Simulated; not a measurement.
# In2O3 (R-3c): Cl_O, q = −1, part 2 of 2

Aim: the structure, spin and electronic states of Cl_O in In2O3 (R-3c) with charge −1. The model is a cell of 80 host atoms with 1 O taken out and 1 Cl put in.

Plane-wave PAW DFT, r2SCAN; relaxation and single points of a defect supercell at fixed charge in a uniform background.

So far: The structure; Relaxation, r2SCAN.

## Step 2: Relaxation, r2SCAN (continued)

Level of this step: plane-wave PAW DFT, r2SCAN; relaxation of all atoms of a defect supercell at fixed charge in a uniform background; PAW set soft_1.

The steps of the relaxation:

```
step  energy less that of the first step (eV)  largest force component (eV/Å)
   1                                   0.0000                          8.0755
   2                                  -4.0380                          2.1528
   3                                  -5.2203                          1.0461
   4                                  -5.4030                          0.0455
   5                                  -5.4030                          0.0456
   6                                  -5.4047                          0.0110
```

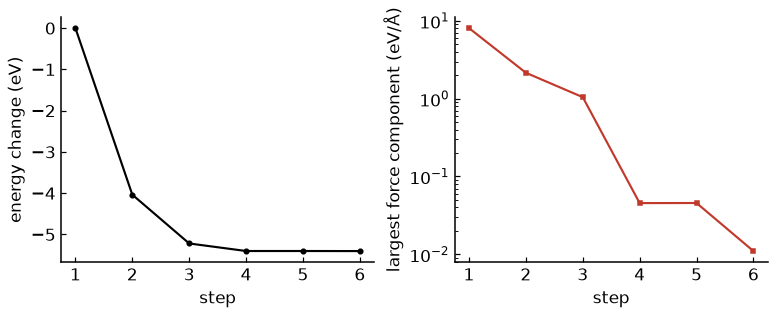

Energy and largest force along the relaxation.

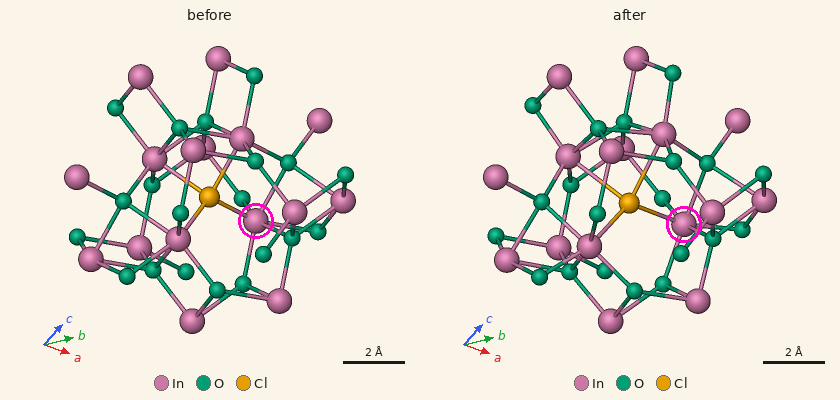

Before and after: the atoms that start within 5 Å of the centre. In74, which moves most, is ringed if it is among them.

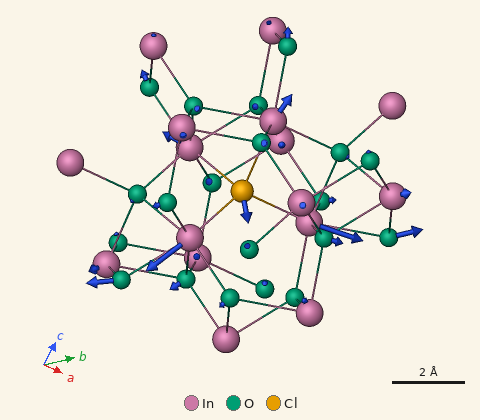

Displacements in the relaxation from the typed sites near the centre, exaggerated, the mean shift taken out; the longest in the cell stands for 0.40 Å.

The atoms that moved most (Å, from the sites as typed, ahead of the random displacement, the mean shift of all atoms taken out):

```
atom      dx      dy      dz  length
In74  -0.152   0.301   0.215   0.400
In53   0.337   0.019  -0.214   0.399
 O70  -0.163   0.075   0.164   0.243
 O79   0.146  -0.103  -0.164   0.243
Cl55   0.104   0.180  -0.001   0.207
In11  -0.023  -0.133  -0.138   0.193
In12  -0.104  -0.087   0.138   0.193
In22  -0.115   0.058   0.025   0.131
```

The largest force component ends at 0.0110 eV/Å, within the tolerance of 0.02 eV/Å. The energy fell by 5.40 eV, counted from the randomly displaced start.

Neighbours of Cl55 at the end:

```
atom  distance (Å)
In53         2.425
In74         2.426
In11         2.599
In12         2.600
 O37         2.982
  O6         2.982
 O18         3.006
 O38         3.006
 O50         3.066
```

## Step 3: Levels and charges at this geometry

Defect states can disperse in a cell of this size, so the energy is taken again at a 2×2×2 shifted mesh, on the relaxed structure. This run also reports how far each state near the gap is spread.

The sampling is now a 2×2×2 shifted mesh.

qm1.point/input.yaml

```yaml
crystal:
  checkpoint: "../qm1.relax.run"
  host: checkpoint
total_charge: -1
basis:
  ecutwfc: 500
  xc_grid: 2
hamiltonian:
  xc: r2scan
  pseudopotentials: { kind: paw, paw: { folder: soft_1 } }
kpoints:
  mp_grid: { grid: [2, 2, 2], shift: [0.5, 0.5, 0.5] }
scf:
  occupations: { method: fermi_dirac, width: 0.01 }
  max_iter: 80
output:
  forces: true
  eigenvalues: true
  charged_corrections:
    epsilon: [5.22, 5.22, 4.98]
    static_epsilon: [12.14, 12.14, 15.15]
    defect_position: [0.523294, 0.375, 0.726706]
  eigenstates: { localisation: true }
  populations: true
  band_densities: [{ bands: [v1, v1] }, { bands: [c1, c1] }]
  write_density: true
  write_potential: true
  volumetric_format: npy
  elf: true
checkpoint:
  read: "../qm1.relax.run"
  write: "../qm1.point.run"
  compress: false
  write_wavefunctions: false
  write_every: 100000
```

On the command line:

```
$ dft run input.yaml --threads 4 --pin off --max-ram 15073MiB --backend cpu --events-out ev --progress --plain --runs-dir out
```

Numbers of over 12 decimals in the logs are rounded to 6 here.

The log of the run:

```text
[...]
crystal.checkpoint: the structure is that of <dir>, a `relax` run, at its step 6: its result, under r2scan at a charge of -1 e; 80 atoms read, 0 with a starting moment; crystal.structure_sha256 for this input is
[...]
Crystal: 80 atoms, lattice volume = 1020.616 Å³
Basis set: ecut = 500 eV, 25859 PW (Γ), exchange–correlation on 180×180×180 points (8 copies of the dense FFT grid, shifted against one another)
Bands: 433, of which v1, the nominal top of the filled ones, is band 353 counted from 1 (352 counted from 0)
Symmetry: 1 space group operations
[...]
k-points: 4 of 8 (time reversal used)
[...]
Stability of the state it starts from, as read at its close in the unpolarized treatment: not read negative (Ritz values of 1 − χ₀K, real part plus size of imaginary part, from 1.0 to 1.1, by its mixing steps under no symmetry)
[...]
SCF iter   6: F=-207396.024935 eV  HF=-207396.024935 eV  |F-HF|=2.62e-10  |Δ(HF+E_count)|=   1.26e-8  Δρ=9.96e-7  dr2=8.77e-9  dr2_τ=6.46e-10  ethr=1.42e-11  ⟨swp⟩=8.5  Hψ=9869  notcnv=0
SCF 1 converged in 6 iterations: F = -207396.024935 eV  dr2 = 8.77e-9
[...]
SCF converged after 6 iterations
Free energy (F): -207396.024935 eV
[...]
Internal energy: -207396.024935 eV  (E = F + TS)
E sigma→0 (E₀):  -207396.024935 eV
Fermi energy:    12.154760 eV
[...]
--- Forces (eV/Å), atoms counted from 1 ---
  atom   1  In     0.00144439     0.00126711    -0.00508961
  atom   2  In    -0.00385737    -0.00222563    -0.00462839
  [... 3 atoms left out ...]
  atom   6  O     -0.00522303     0.02685923     0.00348456
  [... 4 atoms left out ...]
  atom  11  In    -0.00140872    -0.00891769    -0.01588053
  atom  12  In    -0.00719816    -0.00588555     0.01371135
  [... 5 atoms left out ...]
  atom  18  O      0.01176137     0.01994531     0.00615430
  atom  19  O     -0.01253410     0.00359537     0.00582562
  [... 17 atoms left out ...]
  atom  37  O      0.02704016     0.00845534    -0.00352659
  atom  38  O      0.01201907     0.02020744    -0.00620630
  [... 14 atoms left out ...]
  atom  53  In     0.00364220    -0.00668892    -0.01183104
  [... 1 atom left out ...]
  atom  55  Cl    -0.00434155    -0.00265845     0.00374201
  [... 18 atoms left out ...]
  atom  74  In    -0.00608001    -0.00257624     0.00727527
  [... 6 atoms left out ...]
  max |Σ_I F_I| component: 5.25e-4 eV/Å
[...]
F Makov-Payne    = n/a  (the rows are of the electrons' constant alone; dft place-levels tells what screens the charge)
[...]
--- Band table (eV) ---
[...]
[... further k-points left out ...]
--- Löwdin populations: 80 sites ---
  site symbol       q [e]
     0     In     11.7732
     1     In     11.7788
  [... 3 atoms left out ...]
     5      O      6.7919
  [... 4 atoms left out ...]
    10     In     11.8262
    11     In     11.8262
  [... 5 atoms left out ...]
    17      O      6.7933
    18      O      6.7903
  [... 17 atoms left out ...]
    36      O      6.7919
    37      O      6.7933
  [... 14 atoms left out ...]
    52     In     11.8433
  [... 1 atom left out ...]
    54     Cl      7.0693
  [... 18 atoms left out ...]
    73     In     11.8433
  [... 6 atoms left out ...]
  spilling = 0.003727 (of n_electrons = 706.000000)
--- Band densities, each state counted as filled ---
  window                                       electrons  max residual (eV)  cut levels
  bands: [v1, v1]                               2.000000             1.6e-9           0
  bands: [c1, c1]                               2.000000             2.0e-4           0
```

Run time: 4 min. Hardware: 4 threads of Arm Neoverse V2, shared host; peak memory 9.5 GiB; 16 min of CPU time.

Reading the cycles: dr2 is the Hartree energy of the density residual (eV), the measure of convergence; HF is the Harris–Foulkes estimate of the energy, which meets the free energy F at convergence.

Under r2SCAN at a 2×2×2 shifted mesh the largest force component on this structure is 0.03 eV/Å.

States next to the filling edge at the first k-point, on the run's own zero (eigenstates.tsv). The participation number counts the atoms that a state is spread over, of 80; bands count from 0.

```
spin  band  energy (eV)  occupation  participation  largest share on  share
both   347        8.547        2.00           39.2               O47   0.06
both   348        8.556        2.00           44.8               O20   0.04
both   349        8.590        2.00           43.9               O30   0.04
both   350        8.598        2.00           34.8               O17   0.05
both   351        8.610        2.00           35.6               O30   0.05
both   352       10.857        2.00           79.4              In11   0.02
both   353       12.675        0.00           79.3              In11   0.02
both   354       13.882        0.00           53.5              In12   0.06
both   355       13.965        0.00           69.0              In73   0.02
both   356       13.997        0.00           69.3              In44   0.03
both   357       14.107        0.00           66.7              In74   0.03
```

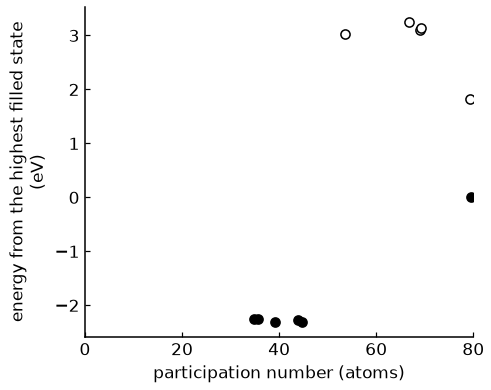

States next to the filling edge at the first k-point: energy against spread. Filled marks are occupied, open marks empty.

Under r2SCAN at the first k-point of a 2×2×2 shifted mesh, the highest filled state is spread over 79 of 80 atoms, and the lowest empty one, 1.82 eV above it, is spread over 79 of 80 atoms.

Valence electrons by atom (Löwdin), nearest atoms first, with the excess over far atoms of the same element, which can also hold differences between inequivalent host sites (the log counts sites from 0):

```
atom  distance from the centre (Å)  electrons  excess
Cl55                          0.21      7.069       -
In11                          2.44     11.826   0.052
In12                          2.44     11.826   0.052
In53                          2.53     11.843   0.069
In74                          2.53     11.843   0.069
  O6                          2.80      6.792   0.000
 O37                          2.80      6.792   0.000
 O18                          2.96      6.793   0.001
```

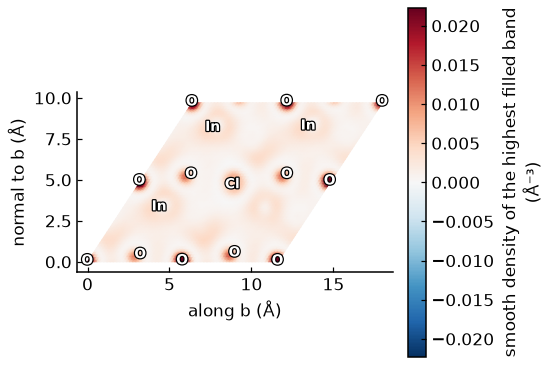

Smooth density of the highest filled band in the bc plane at fractional x = 0.523, through the centre, with atoms of O and In and Cl within 0.45 Å of it.

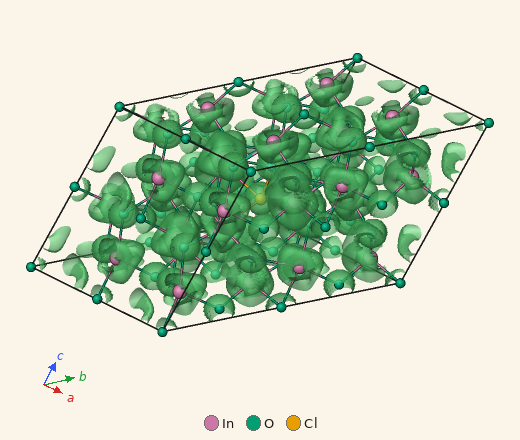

Surfaces of smooth density of the highest filled band = ±0.0026 Å⁻³, which hold about 50 % of the integral of its size. The two colours are the two signs. Bonds to atoms that aren't drawn are left out.

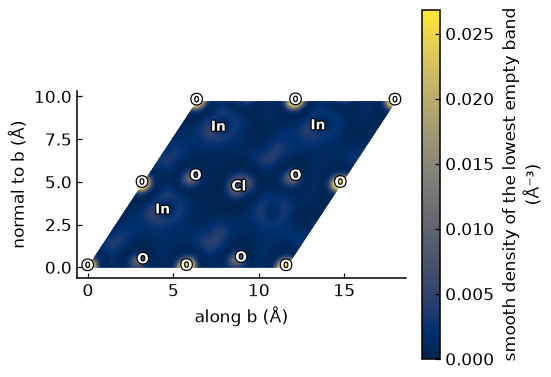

Smooth density of the lowest empty band in the bc plane at fractional x = 0.523, through the centre, with atoms of O and In and Cl within 0.45 Å of it.

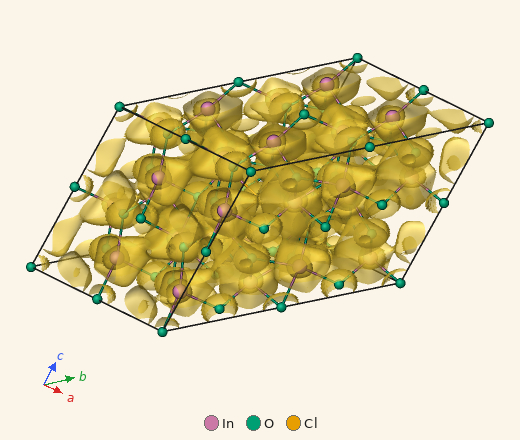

Surface of smooth density of the lowest empty band = 0.0017 Å⁻³, which holds about 70 % of the integral of its size. Bonds to atoms that aren't drawn are left out.

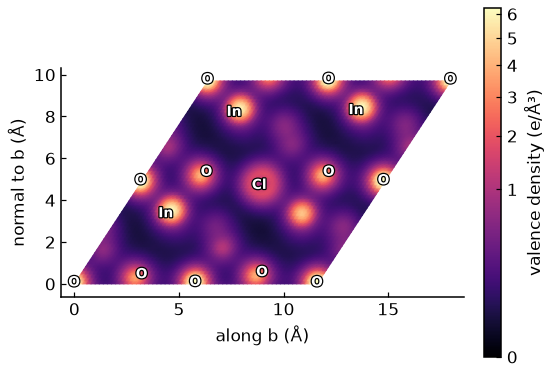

Valence density in the bc plane at fractional x = 0.523, through the centre, with atoms of O and In and Cl within 0.45 Å of it. It is the smooth field of the valence electrons, not physical close to the nuclei. The colour scale is stretched toward low values.

## Step 4: Summary of results

```json
{
 "charge": "−1",
 "total moment": "none, the run has no spin polarisation",
 "energy gained in the first finished relaxation of this state as set up": "5.40 eV, from the randomly displaced start",
 "largest displacement from the ideal sites": "0.40 Å",
 "neighbours of Cl55": "In 2.43, In 2.43, In 2.60, In 2.60, O 2.98, O 2.98, O 3.01, O 3.01 Å",
 "move of Cl55 off its site": "0.21 Å",
 "highest filled state at the first k-point": "spread over 79 of 80 atoms",
 "lowest empty state at the first k-point": "1.82 eV above it, spread over 79 of 80 atoms"
}
```

In words: At charge −1 the cell relaxes by 5.40 eV from its start (a figure that depends in part on that start) in its first finished relaxation; after the last one (r2SCAN) atoms stand up to 0.40 Å from the ideal sites; at the first k-point the highest filled state is spread over 79 of 80 atoms and the lowest empty one lies 1.82 eV above it. The energy fell by 5.405 eV from the randomly displaced start; against the sites as typed, In74 ends farthest off, by 0.40 Å, once the mean shift is taken out. What this leaves open: r2SCAN makes the gap too small and tends to spread out bound carriers; spin–orbit coupling, which can matter with heavy atoms, is left out.

[Logs are printed without paths, hosts, clocks, repeated set-up lines and the standing remarks that a program may print on its own settings, such as how far it seeks lower states.]

[Hosts, paths, dates, database ids (printed as entryN), source tags and the programs' standing remarks are cut or masked in the printed files.]

[A defect's name tells the site on which it was built; relaxed atoms can leave that site.]

[For some hosts the program warned that the k-mesh of the response run may be too coarse for force constants and the static dielectric constant; such warnings are not shown here.]
